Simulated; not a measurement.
# C_Mg (+1) in a 54-atom cell of MgO (Fm-3m), part 2 of 2

How does the lattice of MgO (Fm-3m) respond to C_Mg at charge +1, and which states lie at the filling edge? The model is a cell of 54 host atoms with 1 Mg taken out and 1 C put in.

Plane-wave PAW DFT, r2SCAN; relaxation and single points of a defect supercell at fixed charge in a uniform background.

So far: The structure; Geometry, r2SCAN.

### Step 2. Geometry, r2SCAN (continued)

Level of this step: plane-wave PAW DFT, r2SCAN; relaxation of all atoms of a defect supercell at fixed charge in a uniform background; PAW set soft_1.

Step by step:

```
step  energy less that of the first step (eV)  largest force component (eV/Å)
   1                                   0.0000                          1.5732
   2                                  -0.8457                          1.3483
   3                                  -1.5326                          1.4889
   4                                  -2.7005                          1.9689
   5                                  -3.7791                          4.5719
   6                                  -5.1215                          0.4287
   7                                  -5.1819                          0.1640
   8                                  -5.1912                          0.0381
   9                                  -5.1917                          0.0051
```

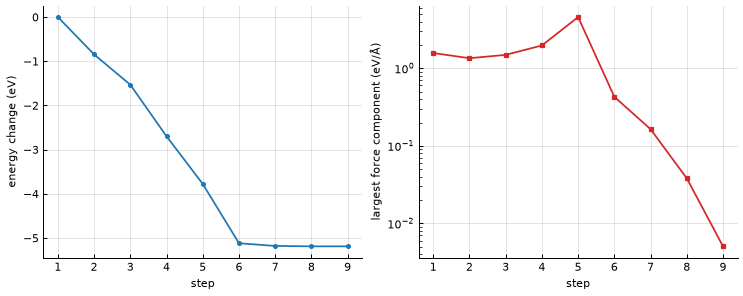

Energy and largest force along the relaxation.

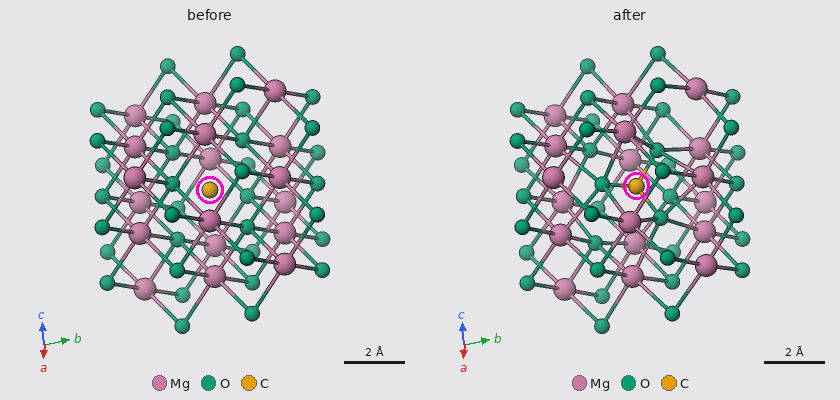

Before and after: the atoms that start within 5 Å of the centre. C51, which moves most, is ringed if it is among them.

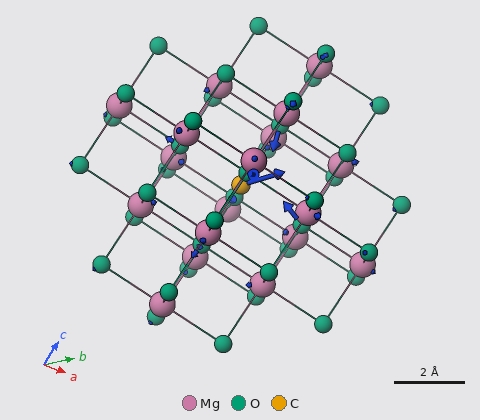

Displacements in the relaxation from the typed sites near the centre, exaggerated, the mean shift taken out; the longest in the cell stands for 0.72 Å.

The atoms that moved most (Å, from the sites as typed, ahead of the random displacement, the mean shift of all atoms taken out):

```
atom      dx      dy      dz  length
 C51   0.414   0.414   0.414   0.717
 O50   0.104   0.104  -0.354   0.383
 O34  -0.354   0.104   0.104   0.383
 O46   0.104  -0.354   0.104   0.383
 O32  -0.010  -0.158  -0.010   0.159
 O44  -0.158  -0.010  -0.010   0.159
 O28  -0.010  -0.010  -0.158   0.159
Mg53   0.093   0.093   0.004   0.131
```

The largest force component ends at 0.0051 eV/Å, within the tolerance of 0.02 eV/Å. The energy fell by 5.19 eV, counted from the randomly displaced start.

Neighbours of C51 at the end:

```
atom  distance (Å)
 O50         1.406
 O34         1.406
 O46         1.406
Mg15         2.554
Mg53         2.554
Mg39         2.554
 O28         2.742
 O44         2.742
 O32         2.742
```

Among the atoms that came to bonding distance: O34–C51 1.41 Å (from 2.10); O46–C51 1.41 Å (from 2.10); O50–C51 1.41 Å (from 2.10).

### Step 3. Single point

Defect states can disperse in a cell of this size, so the energy is taken again at a 2×2×2 shifted mesh, on the relaxed structure. This run also reports how far each state near the gap is spread, and the spin density at the nuclei.

The sampling is now a 2×2×2 shifted mesh.

File qp1_M1.point/input.yaml:

```yaml
crystal:
  checkpoint: "../qp1_M1.relax.run"
  host: checkpoint
total_charge: 1
basis:
  ecutwfc: 500
  xc_grid: 2
hamiltonian:
  xc: r2scan
  pseudopotentials: { kind: paw, paw: { folder: soft_1 } }
kpoints:
  mp_grid: { grid: [2, 2, 2], shift: [0.5, 0.5, 0.5] }
magnetization:
  spin_polarized: true
  initial_magnetization: 1
  spin_locking: { lock_magnetization: hard }
scf:
  occupations: { method: fermi_dirac, width: 0.01 }
  max_iter: 80
output:
  forces: true
  eigenvalues: true
  charged_corrections:
    epsilon: 3.24
    static_epsilon: 10.37
    defect_position: [0.666667, 0.666667, 0.333333]
  eigenstates: { localisation: true }
  populations: true
  efg: {}
checkpoint:
  read: "../qp1_M1.relax.run"
  write: "../qp1_M1.point.run"
  compress: false
  write_wavefunctions: false
  write_every: 100000
```

Command:

```console
$ dft run input.yaml --threads 4 --pin off --max-ram 7536MiB --backend cpu --events-out ev --progress --plain --runs-dir out
```

Numbers of over 12 decimals in the logs are rounded to 6 here.

The program printed:

```text
[...]
crystal.checkpoint: the structure is that of <dir>, a `relax` run, at its step 9: its result, under r2scan at a charge of 1 e; 54 atoms read, 0 with a starting moment; crystal.structure_sha256 for this input is
[...]
Crystal: 54 atoms, lattice volume = 502.776 Å³
Basis set: ecut = 500 eV, 12675 PW (Γ), exchange–correlation on 144×144×144 points (8 copies of the dense FFT grid, shifted against one another)
Bands: 267, of which v1, the nominal top of the filled ones, is band 213 counted from 1 (212 counted from 0)
Symmetry: 1 space group operations
[...]
k-points: 4 of 8 (time reversal used)
[...]
Stability of the state it starts from, as read at its close in the collinear treatment: not read, because the mixer in use, unlike msr1, does not test its closes by its own steps (another_mixer); its run was given moments
Starting moments: Σ|m| = 1 μB on 54 of 54 sites; this step starts from the density that it was given
[...]
SCF iter   8: F=-65780.927408 eV  HF=-65780.927408 eV  |F-HF|=7.67e-9  |Δ(HF+E_count)|=   9.40e-8  Δρ=1.81e-6 (↑1.81e-6 ↓1.75e-6)  dr2=4.64e-8  dr2_τ=8.12e-10  dr2_m=7.96e-10  M=1.000 μB ∫|m|=1.087 μB  ethr=2.35e-11  ⟨swp⟩=6.4  Hψ=7164  notcnv=0
SCF 1 converged in 8 iterations: F = -65780.927408 eV  dr2 = 4.64e-8
[...]
this state was not tested for a lower state beside it, because the mixer in use, unlike msr1, does not test its closes by its own steps (another_mixer; see scf.mixing.algorithm and scf.lower_state_search)
SCF converged after 8 iterations
Magnetization: 1.0000 μB (213.0000 up, 212.0000 down)
Absolute magnetization: 1.0880 μB (∫|ρ↑−ρ↓|, with the PAW one-centre terms)
[...]
Per-site moments (μB) at R_I (Å): [(0.000494388, 0.834443), (0.000355676, 0.849090), (4.163938390573138e-6, 0.859803), [... 51 left out ...]
Free energy (F): -65780.927408 eV
[...]
Internal energy: -65780.927408 eV  (E = F + TS)
E sigma→0 (E₀):  -65780.927408 eV
Fermi energy:    11.156979 (↑ 11.453510, ↓ 10.241056) eV
[...]
--- Forces (eV/Å), atoms counted from 1 ---
  atom   1  Mg    -0.00432187    -0.00424806    -0.02600597
  atom   2  O     -0.00871065    -0.00831816     0.00757586
  [... 25 atoms left out ...]
  atom  28  O      0.00838710     0.00857369     0.03535932
  [... 3 atoms left out ...]
  atom  32  O      0.00775236     0.03578632     0.00818631
  atom  33  Mg    -0.00447546    -0.00930915    -0.00945773
  atom  34  O      0.10319849    -0.00526442    -0.00529608
  [... 9 atoms left out ...]
  atom  44  O      0.03518491     0.00834519     0.00809792
  atom  45  Mg    -0.00904955    -0.00377442    -0.00934651
  atom  46  O     -0.00468054     0.10312806    -0.00484330
  [... 2 atoms left out ...]
  atom  49  Mg    -0.00966450    -0.00941828    -0.00405440
  atom  50  O     -0.00609828    -0.00534027     0.10478317
  atom  51  C     -0.05503139    -0.05497367    -0.05551795
  [... 3 atoms left out ...]
  max |Σ_I F_I| component: 1.33e-2 eV/Å
--- PAW observables at the nuclei: V_zz in 10²¹ V/m², potentials from the cell's mean, atoms counted from 1 ---
  [... 54 lines on atoms farther from the defect left out ...]
  atom  28  O  V_zz =    -2.267386   η = 0.0995   by run symmetry: allowed
            electrostatic potential = -625.023998 V   contact ρ = 2153.214703 e/Å³   contact ρ_s (e/Å³): all electrons +0.105056, valence +0.129549
  [... 6 lines on atoms farther from the defect left out ...]
  atom  32  O  V_zz =    -2.266963   η = 0.0995   by run symmetry: allowed
[...]
atom  33  Mg V_zz =    -0.583565   η = 0.9383   by run symmetry: allowed
[...]
atom  34  O  V_zz =   +14.321223   η = 0.1016   by run symmetry: allowed
[...]
atom  44  O  V_zz =    -2.267655   η = 0.0994   by run symmetry: allowed
[...]
atom  45  Mg V_zz =    -0.585453   η = 0.9266   by run symmetry: allowed
[...]
atom  46  O  V_zz =   +14.321828   η = 0.1016   by run symmetry: allowed
[...]
atom  49  Mg V_zz =    -0.584683   η = 0.9337   by run symmetry: allowed
[...]
atom  50  O  V_zz =   +14.320969   η = 0.1016   by run symmetry: allowed
[...]
atom  51  C  V_zz =    -4.473027   η = 0.0002   by run symmetry: allowed
[...]
--- Charged-cell corrections in eV (Makov–Payne, q = +1.000 e, ε = 3.240 of the electrons, 10.370 with the ions) ---
[...]
E_corr1          = +0.807157  (monopole, q²α_M/2εL)
  F Makov-Payne    = n/a  (the rows are of the electrons' constant alone; dft place-levels tells what screens the charge)
[...]
--- Band table (eV; the first three rows and the last of 8) ---
[...]
[... further k-points left out ...]
--- Löwdin populations: 54 sites ---
  site symbol       q [e]    m [muB]
     0     Mg      8.4345     0.0016
     1      O      7.4273     0.0003
  [... 25 atoms left out ...]
    27      O      7.4278     0.0128
  [... 3 atoms left out ...]
    31      O      7.4279     0.0128
    32     Mg      8.4303    -0.0005
    33      O      6.8637     0.0518
  [... 9 atoms left out ...]
    43      O      7.4278     0.0128
    44     Mg      8.4303    -0.0005
    45      O      6.8637     0.0518
  [... 2 atoms left out ...]
    48     Mg      8.4303    -0.0005
    49      O      6.8637     0.0518
    50      C      3.5185     0.7431
  [... 3 atoms left out ...]
  spilling = 0.008438 (of n_electrons = 425.000000)
```

It took 2.3 min on 4 threads of Arm Neoverse V1, shared host; peak memory 3.8 GiB.

Reading the cycles: dr2 is the Hartree energy of the density residual (eV), the measure of convergence; HF is the Harris–Foulkes estimate of the energy, which meets the free energy F at convergence.

Under r2SCAN at a 2×2×2 shifted mesh the largest force component on this structure is 0.10 eV/Å, so it isn't at rest in these settings.

From eigenstates.tsv, first k-point; energies on the run's zero. The participation number counts the atoms that a state is spread over, of 54; bands count from 0.

```
spin  band  energy (eV)  occupation  participation  largest share on  share
down   206        7.199        1.00           12.6               O28   0.14
down   207        7.244        1.00            9.9               O28   0.17
down   208        7.310        1.00           18.2               O32   0.15
down   209        7.310        1.00           18.2               O44   0.12
down   210        7.779        1.00            6.2               O44   0.33
down   211        7.780        1.00            6.2               O28   0.31
down   212       12.696        0.00            6.3               C51   0.37
down   213       13.609        0.00           14.2               C51   0.23
down   214       15.030        0.00           46.7               Mg1   0.04
down   215       15.405        0.00           21.8               Mg1   0.11
down   216       15.406        0.00           21.8              Mg23   0.09
  up   207        7.232        1.00           10.0               O28   0.17
  up   208        7.294        1.00           18.2               O32   0.13
  up   209        7.294        1.00           18.2               O44   0.15
  up   210        7.749        1.00            6.6               O44   0.32
  up   211        7.749        1.00            6.6               O28   0.28
  up   212        9.565        1.00            3.6               C51   0.48
  up   213       13.289        0.00           38.8               C51   0.04
  up   214       14.958        0.00           46.3               C51   0.04
  up   215       15.287        0.00           20.6               Mg1   0.11
  up   216       15.288        0.00           20.6              Mg23   0.09
  up   217       15.972        0.00           46.5              Mg25   0.05
```

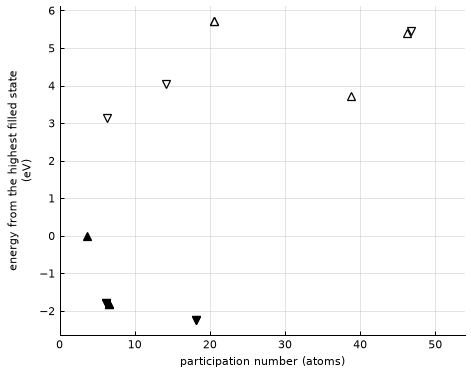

States next to the filling edge at the first k-point: energy against spread. Filled marks are occupied, open marks empty; triangles up and down are the spins.

Under r2SCAN at the first k-point of a 2×2×2 shifted mesh, the highest filled state is spin up, spread over 4 of 54 atoms, and the lowest empty one, 3.13 eV above it, is spin down, spread over 6 of 54 atoms.

Valence electrons by atom (Löwdin), nearest atoms first, with the excess over far atoms of the same element, which can also hold differences between inequivalent host sites (the log counts sites from 0):

```
atom  distance from the centre (Å)  electrons  excess
 C51                          0.72      3.519       -
 O34                          1.75      6.864  -0.555
 O50                          1.76      6.864  -0.555
 O46                          1.76      6.864  -0.555
 O32                          2.26      7.428   0.009
 O28                          2.26      7.428   0.009
 O44                          2.27      7.428   0.009
Mg33                          2.87      8.430  -0.004
```

The largest moments in the atoms' spheres: C51 0.32, O46 0.04, O34 0.04, O50 0.04, O28 0.01, O44 0.01 μB.

Isotropic hyperfine couplings from the contact spin densities (Fermi contact term with core polarisation, no dipolar part), the largest:

```
atom  isotope  distance from the centre (Å)  contact spin density (e/Å³)  A (MHz)
 C51      13C                          0.72                         4.53    755.1
 O34      17O                          1.75                        0.524    -47.0
 O46      17O                          1.76                        0.524    -47.0
 O50      17O                          1.76                        0.524    -47.0
 O28      17O                          2.26                        0.105     -9.4
 O44      17O                          2.27                        0.105     -9.4
 O32      17O                          2.26                        0.105     -9.4
 O52      17O                          3.67                       0.0578     -5.2
Mg39     25Mg                          3.10                       0.0640     -2.6
Mg15     25Mg                          3.11                       0.0640     -2.6
```

From the caveats of place-levels on the r2SCAN run of this state at a 2×2×2 shifted mesh, each cut to its opening words:

- charge +1 (1 μB): its alignment with the host at atomic sites is doubtful: the cell is too small to show whether the defect's potential has decayed: take a larger one
- charge +1 (1 μB): the far atoms show a dipole or second moment of the defect's charge, for which the correction takes or leaves out 0.545 eV: further moments aren't read, and [...]
- charge +1 (1 μB): flagged: stability check not made

### Step 4. What came out

```yaml
charge: +1
total_moment: 1.00 μB, locked in the input
energy_gained_in_the_first_finished_relaxation_of_this_state_as_set_up: 5.19 eV, from the randomly displaced start
largest_displacement_from_the_ideal_sites: 0.72 Å
neighbours_of_c51: O 1.41, O 1.41, O 1.41, Mg 2.55, Mg 2.55, Mg 2.55 Å
correction_by_place_levels_image_charge_and_alignment_r2scan: 0.07 eV
move_of_c51_off_its_site: 0.72 Å
highest_filled_state_at_the_first_k_point: spin up, spread over 4 of 54 atoms
lowest_empty_state_at_the_first_k_point: 3.13 eV above it, spin down, spread over 6 of 54 atoms
largest_contact_hyperfine_coupling: 755 MHz (13C, C51)
```

In words: At charge +1 the cell relaxes by 5.19 eV from its start (a figure that depends in part on that start) in its first finished relaxation; after the last one (r2SCAN) atoms stand up to 0.72 Å from the ideal sites; at the first k-point the highest filled state is spread over 4 of 54 atoms and the lowest empty one lies 3.13 eV above it. place-levels (r2SCAN) holds charge +1 at 1 μB, and puts (+2/+1) at 2.19 eV and (+1/0) at 2.98 eV above the valence top, with a gap of 5.68 eV. The energy fell by 5.192 eV from the randomly displaced start; against the sites as typed, C51 ends farthest off, by 0.72 Å, once the mean shift is taken out. C51 ends 0.72 Å from where it was put, so the defect's name tells the start alone. Against a neutral run at the same places, place-levels reads the difference in charge as narrow (0.97 Å where it is widest against the cell, wide from 1.26 Å); the carrier so read can be that of either run. What this leaves open: the images are only 8.9 Å apart; r2SCAN makes the gap too small and tends to spread out bound carriers; force components of up to 0.10 eV/Å remain in a run at the final settings.

[Logs are printed without paths, hosts, clocks, repeated set-up lines and the standing remarks that a program may print on its own settings, such as how far it seeks lower states.]

[Hosts, paths, dates, database ids (printed as entryN), source tags and the programs' standing remarks are cut or masked in the printed files.]

[A defect's name tells the site on which it was built; relaxed atoms can leave that site.]

[For some hosts the program warned that the k-mesh of the response run may be too coarse for force constants and the static dielectric constant; such warnings are not shown here.]
